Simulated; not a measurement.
# Free energy of Ta against volume

Ta in the cubic space group Im3̄m. Phonons at six volumes (LDA) give the vibrational free energy that is added to the static energy. Triangles mark the minima; the curves are shifted so that they don't overlap.

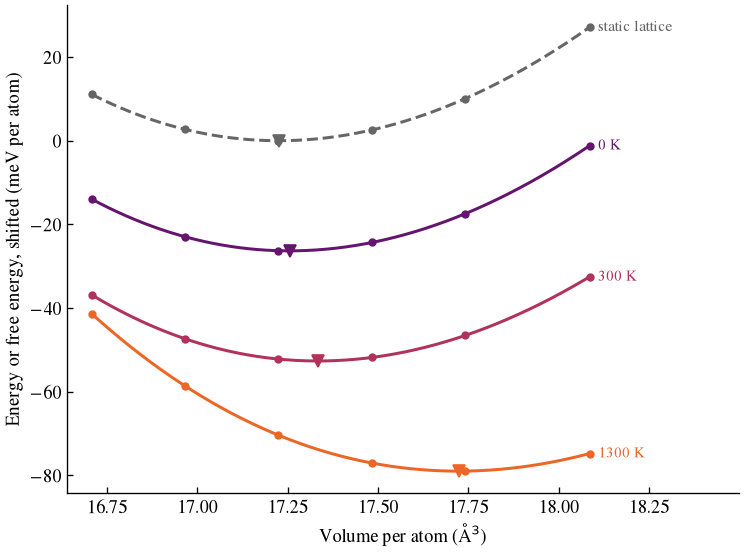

Zero-point vibrations alone move the best volume from 17.23 to 17.26 Å³ per atom, by 0.18 %. At 1300 K the minimum lies at 17.72 Å³, 2.7 % above that at 0 K. Where phonons soften on expansion, a larger volume gains entropy, and with temperature that outweighs the elastic cost.

Values given without a source come from calculations.

Cost of the run (DFPT phonons, LDA, Ta, 1 atom, k-mesh 20×20×20, cutoff 420 eV, q-mesh 4×4×4): 59 s of wall time on 8 threads of Arm Neoverse V2, shared host.
